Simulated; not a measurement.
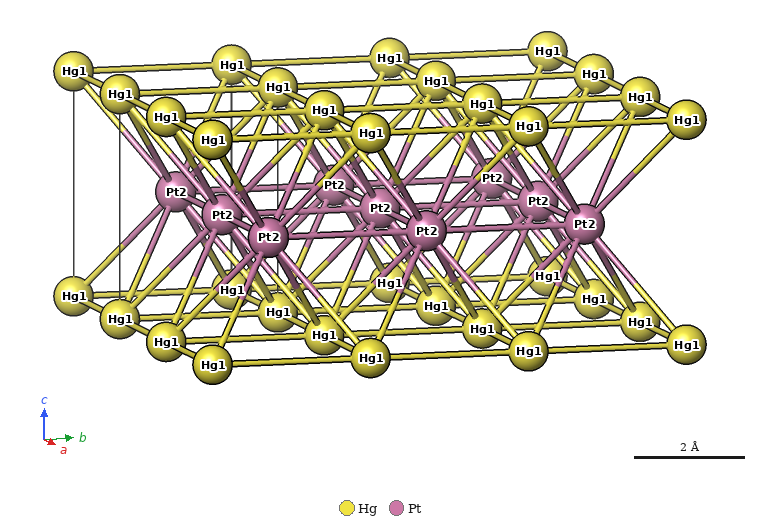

Fig. 1: The structure as given in the input (ball-and-stick view of the cell of the calculation, repeated 3 × 3 × 1, seen slightly off an axis; atoms are numbered from 1 in the order of the input).

**Single-point calculation, with input and output: HgPt**

System: HgPt (2 atoms in the cell).
Method: DFT PBE, scalar-relativistic, plane waves, PAW, no spin polarisation.

The structure derives from an entry of the Crystallography Open Database. Figures and captions count atoms from 1; the log counts them from 0 in places.

**Log**
```
Engine: dft, aarch64-unknown-linux-gnu
Pseudopotentials: kind: paw
Pseudopotential: Hg, paw, valence charge 20, recommended cutoff 420 eV (normal), Hg.paw
Pseudopotential: Pt, paw, valence charge 18, recommended cutoff 420 eV (normal), Pt.paw
Functional definition: PBE
  parameter kappa = 0.804
  parameter beta = 0.06672455060314922
  exchange = pbe_x(kappa = kappa, mu = beta*pi^2/3)
  correlation = pbe_c(beta = beta)
Crystal: 2 atoms, lattice volume = 37.291 Å³
Basis set: ecut = 420 eV, 709 PW (Γ), exchange–correlation on 48×48×60 points (8 copies of the dense FFT grid, shifted against one another)
Bands: 23, of which v1, the nominal top of the filled ones, is band 19 counted from 1 (18 counted from 0)
Symmetry: 16 space group operations
Space group: P4/mmm (ITA 123), of the structure as read, at distance tolerance 3.3e-5 Å
k-points: 252 of 2352
Non-local potential: Hg, projectors of the file, l = 0: 3, l = 1: 2, l = 2: 2, l = 3: 1
Non-local potential: Pt, projectors of the file, l = 0: 3, l = 1: 2, l = 2: 2, l = 3: 1
PAW form: soft (Blöchl's): semilocal exchange-correlation on the pseudo side does not see the compensation charge
PAW one-centre angular grid: Hg, 590 points (default); XC on 64 Gauss nodes
PAW one-centre angular grid: Pt, 590 points (default); XC on 64 Gauss nodes
Initial density: superposition of atomic densities (neutral atoms: chi_scale 0, normalization atom), corrected by the library's trained network
Initial wavefunctions: pseudopotential atomic-orbital guess
Functional: x = pbe(κ = 0.804, μ = 0.2195149727645171), c = pbe(β = 0.06672455060314922)
SCF iter   1: F=—  HF=-26336.362450 eV  |F-HF|=—  |Δ(HF+E_count)|=         —  Δρ=5.29e-3  dr2=8.79e-3  ethr=1.77e-3  ⟨swp⟩=4.9  Hψ=21375  notcnv=0
preconditioner: auto → Kerker (q_TF=auto, 2.737 Å⁻¹)  [metal: Δε(μ)=0.055 eV  Ē_g=10.614 eV  σ=0.150 eV  W_gap=0.20  n_scr=14 (ndim 8)  ℏωp=28.5 eV  f_vac=0.000  D(μ)=0.73/eV (n_scr^D=2)]
SCF iter   2: F=—  HF=-26336.362595 eV  |F-HF|=—  |Δ(HF+E_count)|=   1.45e-4  Δρ=2.16e-3  dr2=1.11e-3  ethr=2.31e-5  ⟨swp⟩=2.0  Hψ=8936  notcnv=0
SCF iter   3: F=—  HF=-26336.362596 eV  |F-HF|=—  |Δ(HF+E_count)|=   6.69e-7  Δρ=7.40e-4  dr2=1.68e-4  ethr=2.92e-6  ⟨swp⟩=1.1  Hψ=5820  notcnv=0
SCF iter   4: F=—  HF=-26336.362590 eV  |F-HF|=—  |Δ(HF+E_count)|=   6.29e-6  Δρ=1.46e-4  dr2=1.15e-5  ethr=4.41e-7  ⟨swp⟩=2.5  Hψ=8997  notcnv=0
SCF iter   5: F=—  HF=-26336.362589 eV  |F-HF|=—  |Δ(HF+E_count)|=   7.82e-7  Δρ=3.73e-5  dr2=8.13e-7  ethr=3.03e-8  ⟨swp⟩=1.6  Hψ=6901  notcnv=0
SCF iter   6: F=-26336.362589 eV  HF=-26336.362589 eV  |F-HF|=2.62e-8  |Δ(HF+E_count)|=   1.10e-7  Δρ=1.24e-5  dr2=6.94e-8  ethr=2.63e-10  ⟨swp⟩=8.8  Hψ=37122  notcnv=0
SCF 1 converged in 6 iterations: F = -26336.362589 eV  dr2 = 6.94e-8
  greatest PAW one-centre occupation: 1.000 electrons in one spin orbital (limit 2), on the Hg atom at site 0 (counted from 0), in its partial waves of l = 0
```

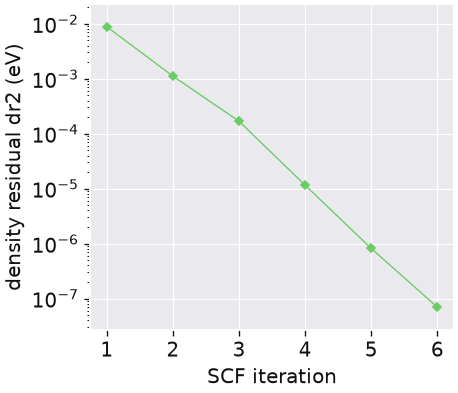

Fig. 2: Convergence of the self-consistent field: density residual dr2 against the SCF iteration. The residual falls at every step.

```
SCF converged after 6 iterations
Free energy (F): -26336.362589 eV
Harris-Foulkes:  -26336.362589 eV  (|F-HF|=2.62e-8)
Internal energy: -26336.354444 eV  (E = F + TS)
E sigma→0 (E₀):  -26336.358516 eV
Entropy (-TS):   -0.008145 eV (-4.073 meV/atom)
Fermi energy:    18.710219 eV
--- Per-component energies (eV) ---
  E_band       = -509.121735
  E_kinetic    = 1239.968285
  E_local      = -3870.766840  (includes V_loc(G=0)·N_el)
  E_nonlocal   = 273.258000
  E_hartree    = 1570.289176
  E_xc         = -481.479409
  E_vxc        = -564.220632  (∫ρ·V_xc dr)
  E_paw        = -19397.768336  (= ΣΔE_a)
  E_vpaw       = -727.931057  (= ΣTr[D̂ρ^β])
  E_aug_tail   = 0.001084  (compensation charges beyond the density's cutoff)
  E_ewald      = -5669.856405
  E_smearing   = -0.008145  (= −TS)
  E_closure    = -0.000000  (closes the sum)
  Σ components = -26336.362589   (vs F -26336.362589, Δ=0.00e0)
--- Forces (eV/Å), atoms counted from 1 ---
  atom   1  Hg    -0.00000000    -0.00000000     0.00000000
  atom   2  Pt     0.00000000     0.00000000     0.00000000
  max |Σ_I F_I| component: 9.45e-29 eV/Å
--- Stress (GPa, compression-positive) ---
       -3.145044       0.000000       0.000000
        0.000000      -3.145044       0.000000
        0.000000       0.000000      -6.116689
  P = ⅓ Tr σ = -4.1356 GPa (-41.356 kbar)
--- Band table (eV; the first three rows and the last of 252) ---
  k-point 0: bands = ["-96.1920", "-78.8754", "-44.6364", "-44.6364", "-44.6156", "-33.1448", "-33.0666", "-33.0666", "9.0841", "10.4791", "10.7833", "12.0949", "12.0949", "12.6255", "15.1221", "15.7902", "17.6971", "17.6971", "18.0976", "19.6797", "23.6756", "27.5635", "27.5635"]
  k-point 1: bands = ["-96.1920", "-78.8754", "-44.6364", "-44.6364", "-44.6156", "-33.1450", "-33.0666", "-33.0666", "9.1543", "10.4871", "10.8114", "12.1046", "12.1046", "12.6278", "15.1039", "15.7264", "17.6475", "17.6475", "18.0923", "19.1247", "24.3951", "27.7221", "27.7221"]
  k-point 2: bands = ["-96.1920", "-78.8754", "-44.6363", "-44.6363", "-44.6157", "-33.1454", "-33.0666", "-33.0666", "9.3576", "10.5092", "10.8976", "12.1314", "12.1314", "12.6339", "15.0540", "15.5042", "17.5149", "17.5149", "18.0777", "18.0934", "25.9556", "28.1811", "28.1811"]
  k-point 251: bands = ["-96.1894", "-78.8687", "-44.6807", "-44.6807", "-44.6081", "-33.1599", "-33.1599", "-33.1288", "10.7278", "11.3189", "11.3189", "12.4526", "13.3020", "14.4491", "14.9925", "14.9925", "17.1685", "18.9599", "20.5260", "23.8732", "24.1360", "24.1360", "24.4382"]
```

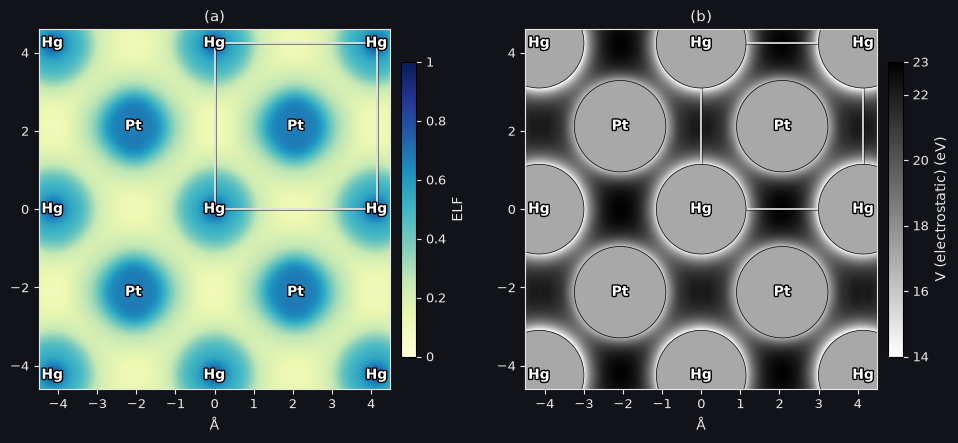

Fig. 3: (a) electron localisation function; (b) electrostatic potential (local pseudopotential plus Hartree) felt by an electron on the (110) plane of the conventional cell. Grey discs, where drawn, cover atomic cores. The section cuts through Hg and Pt sites. Hg–Pt (2.97 Å): the ELF is about 0.20 at the midpoint; no localised pair between them. The strong features right at Hg and Pt lie inside the PAW spheres (semicore, d or f shells) and say nothing about bonding. Outside the cores the potential energy rises away from the atoms and is highest about 2.0 Å from the nearest atoms; outside the discs it spans about 9 eV, and its zero is arbitrary. In a PAW calculation such maps are meaningful between the atoms, not at the nuclei.

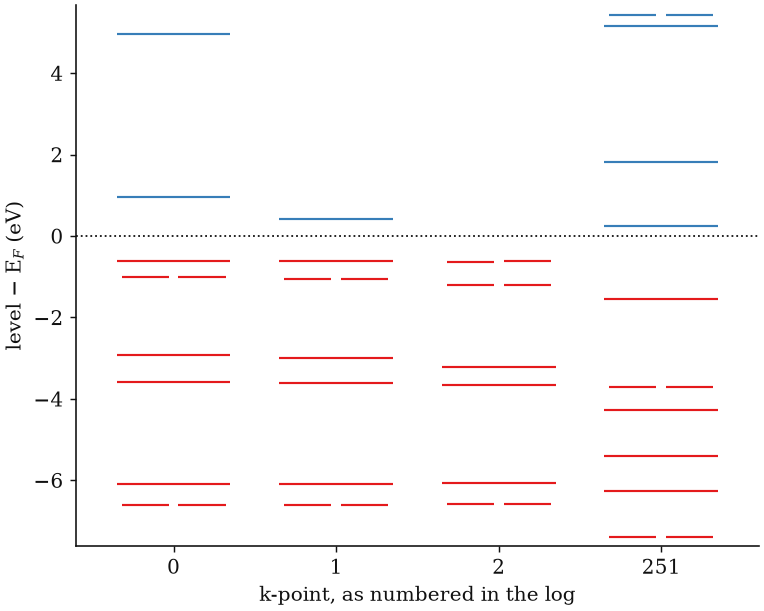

Fig. 4: Kohn–Sham levels near the Fermi level (dotted) at the few k-points that the log prints; levels within 0.02 eV of each other stand side by side. The system is metallic on the full mesh.

The run was set up as follows.

**Input**
```yaml
crystal:
  lattice:
    - [3.0001, 0.0, 0.0]
    - [0.0, 3.0001, 0.0]
    - [0.0, 0.0, 4.1432]
  atoms:
    - { symbol: Hg, position: [0.0, 0.0, 0.0] }
    - { symbol: Pt, position: [0.5, 0.5, 0.5] }
basis:
  ecutwfc: 420
kpoints:
  mp_grid: { grid: [14, 14, 12] }
hamiltonian:
  xc: pbe
  pseudopotentials: { kind: paw }
scf:
  occupations: { method: gaussian, width: 0.15 }
output:
  forces: true
  stress: true
  eigenvalues: true
  write_density: true
  write_potential: true
  elf: true
  volumetric_format: npy
```

Run as:
```bash
dft run input.yaml --threads 1 --pin off --max-ram 2048MiB --backend cpu --events-out ev --progress --plain --runs-dir out
```

**Results in brief**

```csv
quantity,value
outcome,converged
space group (tolerance 0.01 Å),P4/mmm (123)
electrons treated,38
free energy,−26336.3626 eV
Fermi energy,18.710 eV
gap on the k-point mesh,none (metallic)
pressure,−4.14 GPa
largest force (length of the vector),under 0.001 eV/Å
hardware,"1 thread of Arm Neoverse N1, 98 GiB of memory available, shared host"
wall time,21 s
peak memory,0.43 GiB
```

**Remarks**

Spin–orbit coupling is left out, which matters for Hg and Pt.
